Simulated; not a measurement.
# How the atoms of BaPd₂As₂ vibrate

BaPd₂As₂ (space group P4/mmm, No. 123). Drawn are three of the zone-centre modes. The arrows give direction and relative size of each atom's displacement. Modes computed with PBEsol by linear response, at the computed lattice constants.

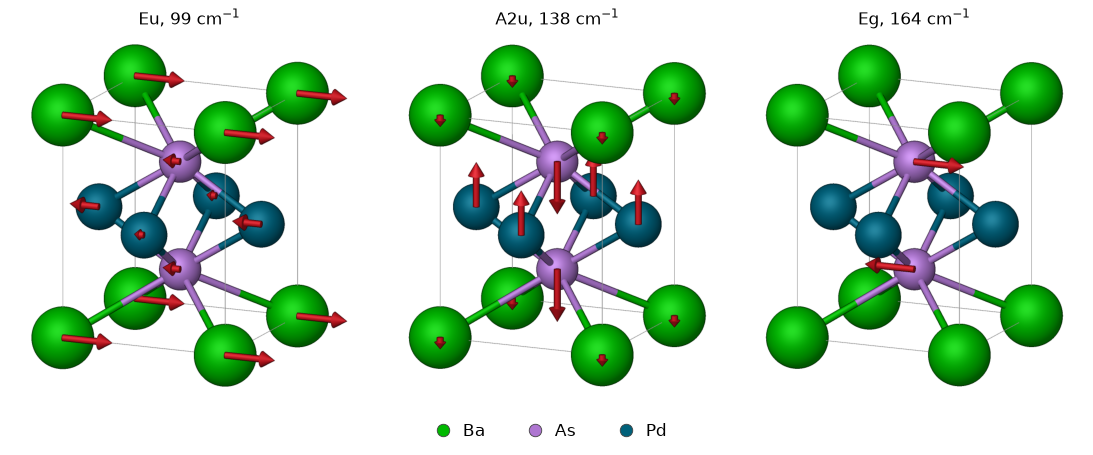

- The Eu mode at 99 cm⁻¹ is twofold, so the motion can also point elsewhere; in it Ba has 70 % of the kinetic energy.
- The A2u mode at 138 cm⁻¹: Pd has 49 % of the kinetic energy.
- The Eg mode at 164 cm⁻¹ is twofold, so the motion can also point elsewhere; in it the Ba atom and the Pd atoms stay at rest and the As atoms move.

Away from the zone centre this structure has imaginary frequencies with PBEsol, so it isn't stable at this level.

The run (DFPT phonons, PBEsol, BaAs2Pd2, 5 atoms, k-mesh 8×8×6, cutoff 420 eV) took 4.4 s on 1 × NVIDIA GB200 with 16 threads of Arm Neoverse V2, shared host.
